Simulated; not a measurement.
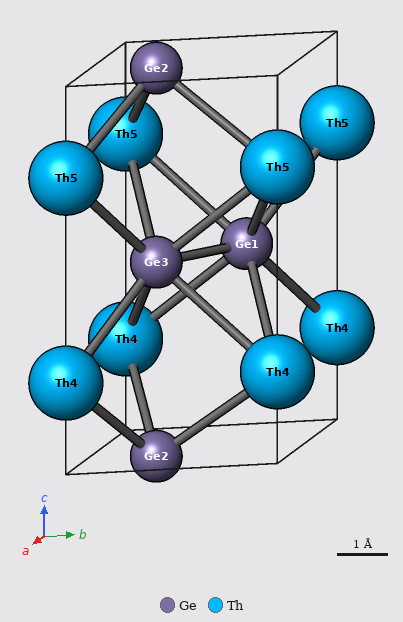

The structure as given in the input (ball-and-stick view of the cell of the calculation, seen slightly off an axis; atoms are numbered from 1 in the order of the input).

## Th₂Ge₃: geometry relaxation

- system: Th₂Ge₃ (5 atoms in the cell)
- method: DFT PBE, scalar-relativistic, plane waves, PAW, no spin polarisation

The structure derives from a Materials Project entry. It belongs to a series of runs on one base structure; here: volume 26.448 Å³/atom. Figures and captions count atoms from 1; the log counts them from 0 in places.

## The input
```yaml
crystal:
  lattice:
    - [4.3782375335, 0.0, 0.0]
    - [-2.1891187668, 3.7916649278, 0.0]
    - [0.0, 0.0, 7.9660242893]
  atoms:
    - { symbol: Ge, position: [0.3333333333, 0.6666666667, 0.5] }
    - { symbol: Ge, position: [0.6666666667, 0.3333333333, 0.0] }
    - { symbol: Ge, position: [0.6666666667, 0.3333333333, 0.5] }
    - { symbol: Th, position: [0.0, 0.0, 0.2360251974] }
    - { symbol: Th, position: [0.0, 0.0, 0.7639748026] }
basis:
  ecutwfc: 420
  ecutrho_ratio: 4
kpoints:
  mp_grid: { grid: [6, 6, 4] }
hamiltonian:
  xc: pbe
scf:
  occupations: { method: gaussian, width: 0.05 }
output:
  forces: true
  stress: true
  eigenvalues: true
relax:
  f_tol: 0.04
  max_steps: 40
  cell: { stress_tol: 0.4, fix: [volume] }
```

Hardware: 8 threads of Arm Neoverse V1, 24 GiB of memory available, shared host.

Run as:
```bash
dft run input.yaml --threads 8 --pin off --max-ram 12288MiB --backend cpu --events-out ev --progress --plain --runs-dir out
```

## Output
```
Engine: dft, aarch64-unknown-linux-gnu
Pseudopotentials: kind: paw
Pseudopotential: Ge, paw, valence charge 14, recommended cutoff 420 eV (normal), Ge.paw
Pseudopotential: Th, paw, valence charge 12, recommended cutoff 420 eV (normal), Th.paw
Functional definition: PBE
  parameter kappa = 0.804
  parameter beta = 0.06672455060314922
  exchange = pbe_x(kappa = kappa, mu = beta*pi^2/3)
  correlation = pbe_c(beta = beta)
Crystal: 5 atoms, lattice volume = 132.242 Å³
Basis set: ecut = 420 eV, 2625 PW (Γ), exchange–correlation on 60×60×108 points (8 copies of the dense FFT grid, shifted against one another)
Bands: 40, of which v1, the nominal top of the filled ones, is band 33 counted from 1 (32 counted from 0)
Symmetry: 12 space group operations
Space group: P-6m2 (ITA 187), of the structure as read, at distance tolerance 5.1e-5 Å
k-points: 21 of 144 (time reversal used)
Non-local potential: Ge, projectors of the file, l = 0: 2, l = 1: 2, l = 2: 3, l = 3: 1
Non-local potential: Th, projectors of the file, l = 0: 3, l = 1: 2, l = 2: 2, l = 3: 3
PAW form: soft (Blöchl's): semilocal exchange-correlation on the pseudo side does not see the compensation charge
PAW one-centre angular grid: Ge, 590 points (default); XC on 64 Gauss nodes
PAW one-centre angular grid: Th, 590 points (default); XC on 64 Gauss nodes
Initial density: superposition of atomic densities (neutral atoms: chi_scale 0, normalization atom), corrected by the library's trained network
Initial wavefunctions: pseudopotential atomic-orbital guess
Functional: x = pbe(κ = 0.804, μ = 0.2195149727645171), c = pbe(β = 0.06672455060314922)
SCF iter   1: F=—  HF=-39354.845951 eV  |F-HF|=—  |Δ(HF+E_count)|=         —  Δρ=4.40e-3  dr2=7.66e-2  ethr=1.77e-3  ⟨swp⟩=5.1  Hψ=3062  notcnv=0
preconditioner: auto → Resta (q_TF=auto, 2.430 Å⁻¹)  ε∞=3.1  [insulator: Δε(μ)=0.094 eV  Ē_g=17.547 eV  σ=0.050 eV  W_gap=0.56  n_scr=36 (ndim 8)  ℏωp=25.4 eV  f_vac=0.000  D(μ)=4.92/eV (n_scr^D=36)  ε∞_Penn≈3.1]
SCF iter   2: F=—  HF=-39354.836840 eV  |F-HF|=—  |Δ(HF+E_count)|=   9.11e-3  Δρ=2.12e-3  dr2=1.25e-2  ethr=1.16e-4  ⟨swp⟩=2.8  Hψ=1363  notcnv=0  defer=43
SCF iter   3: F=—  HF=-39354.835892 eV  |F-HF|=—  |Δ(HF+E_count)|=   9.48e-4  Δρ=1.39e-3  dr2=1.62e-3  ethr=1.89e-5  ⟨swp⟩=2.7  Hψ=1194  notcnv=0  defer=43
SCF iter   4: F=—  HF=-39354.836456 eV  |F-HF|=—  |Δ(HF+E_count)|=   5.65e-4  Δρ=3.22e-4  dr2=9.01e-5  ethr=2.46e-6  ⟨swp⟩=2.4  Hψ=1204  notcnv=0  defer=43
SCF iter   5: F=—  HF=-39354.836420 eV  |F-HF|=—  |Δ(HF+E_count)|=   3.62e-5  Δρ=9.12e-5  dr2=1.15e-5  ethr=1.37e-7  ⟨swp⟩=2.0  Hψ=1485  notcnv=0  defer=44
SCF iter   6: F=—  HF=-39354.836425 eV  |F-HF|=—  |Δ(HF+E_count)|=   4.58e-6  Δρ=1.97e-5  dr2=8.26e-7  ethr=1.75e-8  ⟨swp⟩=2.5  Hψ=1265  notcnv=0  defer=44
SCF iter   7: F=-39354.836425 eV  HF=-39354.836425 eV  |F-HF|=2.41e-8  |Δ(HF+E_count)|=   3.14e-7  Δρ=7.84e-6  dr2=9.73e-8  ethr=1.52e-10  ⟨swp⟩=12.3  Hψ=3961  notcnv=0
SCF 1 converged in 7 iterations: F = -39354.836425 eV  dr2 = 9.73e-8
  greatest PAW one-centre occupation: 0.998 electrons in one spin orbital (limit 2), on the Ge atom at site 2 (counted from 0), in its partial waves of l = 2
relax step   1: F+E_penalty+E_count = -39354.83642490 eV  Δ(F+E_penalty+E_count) = +0.000e0 eV  max|allowed force component| = 3.439e-2 eV/Å  Δτ_max = 0.0000 Å  P = -3.046 GPa  Ω = 132.242 Å³  fix = [volume]  reactions: volume -3.046 GPa  (7 SCF iters, dr2 threshold 1.00e-7 eV, accepted)
Initial density: handed on by an earlier stage of this run
Initial wavefunctions: pseudopotential atomic-orbital guess (no wavefunctions were taken with the density)
iter 1 solved again at ethr=1.31e-7 eV; its pass at ethr=3.10e-3 eV (dr2=8.67e-5 eV) is discarded
SCF iter   1: F=—  HF=-39354.836469 eV  |F-HF|=—  |Δ(HF+E_count)|=         —  Δρ=7.83e-6  dr2=9.51e-8  ethr=1.31e-7  ⟨swp⟩=4.2  Hψ=5705  notcnv=0
preconditioner: auto → Resta (q_TF=auto, 2.430 Å⁻¹)  ε∞=3.1  [insulator: Δε(μ)=0.048 eV  Ē_g=17.549 eV  σ=0.050 eV  W_gap=0.50  n_scr=36 (ndim 8)  ℏωp=25.4 eV  f_vac=0.000  D(μ)=4.94/eV (n_scr^D=36)  ε∞_Penn≈3.1]
SCF iter   2: F=—  HF=-39354.836425 eV  |F-HF|=—  |Δ(HF+E_count)|=   4.43e-5  Δρ=4.82e-6  dr2=3.46e-8  ethr=1.44e-10  ⟨swp⟩=2.7  Hψ=1569  notcnv=0
SCF iter   3: F=—  HF=-39354.836425 eV  |F-HF|=—  |Δ(HF+E_count)|=   2.21e-8  Δρ=2.16e-6  dr2=1.38e-8  ethr=5.25e-11  ⟨swp⟩=2.8  Hψ=1281  notcnv=0
SCF iter   4: F=-39354.836425 eV  HF=-39354.836425 eV  |F-HF|=9.09e-10  |Δ(HF+E_count)|=   3.73e-9  Δρ=5.92e-7  dr2=9.41e-10  ethr=4.85e-12  ⟨swp⟩=5.4  Hψ=3854  notcnv=0
SCF 2 converged in 4 iterations: F = -39354.836425 eV  dr2 = 9.41e-10
relax step   2: F+E_penalty+E_count = -39354.83642493 eV  Δ(F+E_penalty+E_count) = -2.705e-8 eV  max|allowed force component| = 3.450e-2 eV/Å  Δτ_max = 0.0000 Å  P = -3.046 GPa  Ω = 132.242 Å³  fix = [volume]  reactions: volume -3.046 GPa  stress off target by 1.64e-1 GPa on what of the cell is left free  SCF on the basis re-selected at this cell (its energy is not comparable with the rows above)  (4 SCF iters)
```

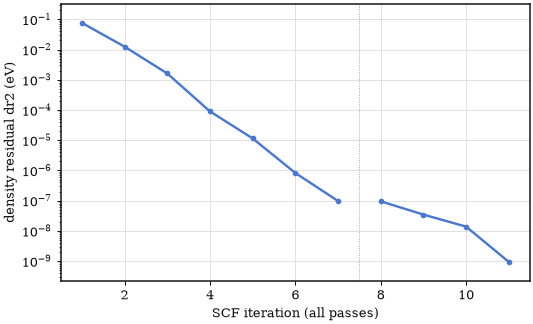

Convergence of the self-consistent field: density residual dr2 against the SCF iteration. The dotted lines part the SCF passes of the relaxation: geometry steps, rejected trials and re-solves on a re-selected basis. The passes take 7 and 4 iterations.

```
basis re-selected at this cell: Δ(F+E_penalty+E_count) = -2.705e-8 eV, ΔP = -0.000 GPa vs the last step (what re-selecting the basis moved, of the pressure what is left beyond the Pulay correction that the steps carried, after the strain that the cell walked since its last selection, with what the two solves' SCF thresholds leave and, on support functions, any second-order correction that the steps lacked; it is no measure of the basis error at this ecutwfc). This SCF's stress stands 1.64e-1 GPa from its target on what of the cell is left free (relax.cell.stress_tol is 4.00e-1 GPa) and its largest allowed force component is 3.45e-2 eV/Å (relax.f_tol is 4.00e-2 eV/Å): within both
SCF converged after 4 iterations
Free energy (F): -39354.836425 eV
Harris-Foulkes:  -39354.836425 eV  (|F-HF|=9.09e-10)
Internal energy: -39354.830254 eV  (E = F + TS)
E sigma→0 (E₀):  -39354.833339 eV
Entropy (-TS):   -0.006171 eV (-1.234 meV/atom)
Fermi energy:    11.871581 eV
--- Per-component energies (eV) ---
  E_band       = -378.067670
  E_kinetic    = 779.103199
  E_local      = -8491.653902  (includes V_loc(G=0)·N_el)
  E_nonlocal   = 1569.676915
  E_hartree    = 3669.781013
  E_xc         = -1002.859789
  E_vxc        = -546.846265  (∫ρ·V_xc dr)
  E_paw        = -30154.493336  (= ΣΔE_a)
  E_vpaw       = -1027.911355  (= ΣTr[D̂ρ^β])
  E_aug_tail   = 0.000931  (compensation charges beyond the density's cutoff)
  E_ewald      = -5724.385285
  E_smearing   = -0.006171  (= −TS)
  E_closure    = -0.000000  (closes the sum)
  Σ components = -39354.836425   (vs F -39354.836425, Δ=0.00e0)
--- Forces (eV/Å), atoms counted from 1 ---
  atom   1  Ge    -0.00000000    -0.00000000     0.00000000
  atom   2  Ge    -0.00000000     0.00000000     0.00000000
  atom   3  Ge     0.00000000     0.00000000     0.00000000
  atom   4  Th     0.00000000     0.00000000    -0.03450424
  atom   5  Th     0.00000000     0.00000000     0.03450424
  max |Σ_I F_I| component: 7.86e-17 eV/Å
--- Stress (GPa, compression-positive) ---
       -3.128325       0.000000      -0.000000
        0.000000      -3.128325       0.000000
       -0.000000       0.000000      -2.881859
  P = ⅓ Tr σ = -3.0462 GPa (-30.462 kbar)
--- Band table (eV; the first three rows and the last of 21) ---
  k-point 0: bands = ["-27.8910", "-27.8658", "-12.5585", "-12.5585", "-12.4802", "-12.4679", "-12.4679", "-12.4577", "-12.4577", "-12.3740", "-12.3740", "-12.3156", "-11.2398", "-11.2398", "-11.2254", "-11.2239", "-11.2239", "-6.2169", "-5.6460", "-5.6460", "-5.5749", "-5.5749", "-5.5090", "0.6247", "4.5410", "7.2672", "8.7745", "9.1169", "9.1169", "10.9419", "11.0490", "11.0490", "11.5668", "11.9871", "11.9871", "12.8416", "12.8416", "12.9313", "13.4061", "13.5120"]
  k-point 1: bands = ["-27.8887", "-27.8681", "-12.5585", "-12.5585", "-12.4802", "-12.4679", "-12.4679", "-12.4577", "-12.4577", "-12.3740", "-12.3740", "-12.3156", "-11.2398", "-11.2398", "-11.2254", "-11.2239", "-11.2239", "-6.1297", "-5.6373", "-5.6373", "-5.6180", "-5.5838", "-5.5838", "0.6981", "4.3341", "7.7429", "8.7742", "9.1355", "9.1355", "10.3835", "11.1037", "11.1037", "11.7890", "11.8148", "11.8148", "12.7864", "13.0322", "13.0322", "13.2254", "13.4942"]
  k-point 2: bands = ["-27.8857", "-27.8712", "-12.5585", "-12.5585", "-12.4802", "-12.4679", "-12.4679", "-12.4577", "-12.4577", "-12.3740", "-12.3740", "-12.3156", "-11.2398", "-11.2398", "-11.2254", "-11.2239", "-11.2239", "-5.9651", "-5.8042", "-5.6236", "-5.6236", "-5.5977", "-5.5977", "0.7745", "4.1506", "8.4757", "8.7270", "9.1547", "9.1547", "9.5999", "11.1544", "11.1544", "11.7044", "11.7044", "12.3514", "12.6747", "12.6902", "13.0918", "13.0918", "13.5754"]
  k-point 20: bands = ["-27.8737", "-27.8592", "-12.6638", "-12.5588", "-12.5410", "-12.4839", "-12.4245", "-12.4212", "-12.3588", "-12.3582", "-12.3450", "-12.3432", "-11.2423", "-11.2394", "-11.2238", "-11.2225", "-11.2209", "-5.8949", "-5.8726", "-5.8556", "-5.8540", "-5.8451", "-5.6421", "2.9578", "2.9707", "4.8797", "7.3308", "9.6540", "10.0115", "10.2923", "10.4605", "10.5826", "12.1871", "13.1234", "13.2009", "13.2311", "13.4800", "13.6612", "13.8043", "13.8538"]
--- Relaxed structure (1 steps of the walk, 1 accepted, 1 SCFs on fresh bases) ---
  F+E_penalty+E_count = -39354.83642493 eV   max|allowed force component| = 3.450e-2 eV/Å   (the final SCF, on the basis selected at the relaxed cell)
  cell:  # Å, volume = 132.2425 Å³
    - [4.378237533492193, 2.8867646796971286e-11, 0.0]
    - [-2.1891187667710965, 3.7916649277923273, 0.0]
    - [0.0, 0.0, 7.9660242893]
  atoms:
    - { symbol: Ge, position: [0.3333333333333334, 0.6666666666666669, 0.5000000000000001] }
    - { symbol: Ge, position: [0.6666666666666667, 0.3333333333333333, 0.0] }
    - { symbol: Ge, position: [0.6666666666666667, 0.3333333333333333, 0.5000000000000001] }
    - { symbol: Th, position: [-2.3684757860264052e-17, -1.4802973661453342e-17, 0.23602519740000005] }
    - { symbol: Th, position: [-2.3684757860264052e-17, -1.4802973661453342e-17, 0.7639748026000002] }
```

## Trajectory as extended XYZ (Å, eV, eV/Å), 2 frames, from step=1 to step=2
```
5
Lattice="4.3782 0.0000 0.0000 -2.1891 3.7917 0.0000 0.0000 0.0000 7.9660" Properties=species:S:1:pos:R:3:forces:R:3 step=1 energy=-39354.83643 pressure_GPa=-3.05
Ge    0.0000    2.5278    3.9830    0.0000   0.0000   0.0000
Ge    2.1891    1.2639    0.0000    0.0000   0.0000   0.0000
Ge    2.1891    1.2639    3.9830    0.0000   0.0000   0.0000
Th    0.0000    0.0000    1.8802    0.0000   0.0000  -0.0344
Th    0.0000    0.0000    6.0858    0.0000   0.0000   0.0344
5
Lattice="4.3782 0.0000 0.0000 -2.1891 3.7917 0.0000 0.0000 0.0000 7.9660" Properties=species:S:1:pos:R:3:forces:R:3 step=2 energy=-39354.83643 pressure_GPa=-3.05
Ge    0.0000    2.5278    3.9830    0.0000   0.0000   0.0000
Ge    2.1891    1.2639    0.0000    0.0000   0.0000   0.0000
Ge    2.1891    1.2639    3.9830    0.0000   0.0000   0.0000
Th    0.0000    0.0000    1.8802    0.0000   0.0000  -0.0345
Th    0.0000    0.0000    6.0858    0.0000   0.0000   0.0345
```

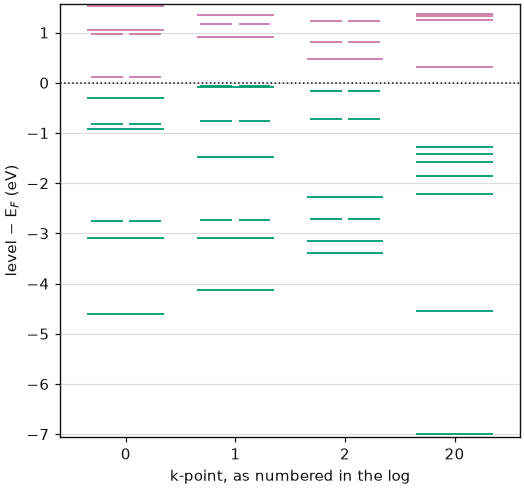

Kohn–Sham levels near the Fermi level (dotted) at the few k-points that the log prints; levels within 0.02 eV of each other stand side by side. The system is metallic on the full mesh.

## Summary

| quantity | value |
| --- | --- |
| outcome | converged |
| space group (tolerance 0.01 Å) | P-6m2 (187) |
| electrons treated | 66 |
| free energy | −39354.8364 eV |
| Fermi energy | 11.872 eV |
| gap on the k-point mesh | none (metallic) |
| pressure | −3.05 GPa |
| final volume | 132.24 Å³ |
| largest force (length of the vector) at the end | 0.035 eV/Å |
| final cell | a = 4.378 Å, b = 4.378 Å, c = 7.966 Å, α = 90.00°, β = 90.00°, γ = 120.00° |
| wall time | 3.6 s (CPU time 26 s) |
| peak memory | 0.6 GiB |

Spin–orbit coupling is left out, which matters for Th.
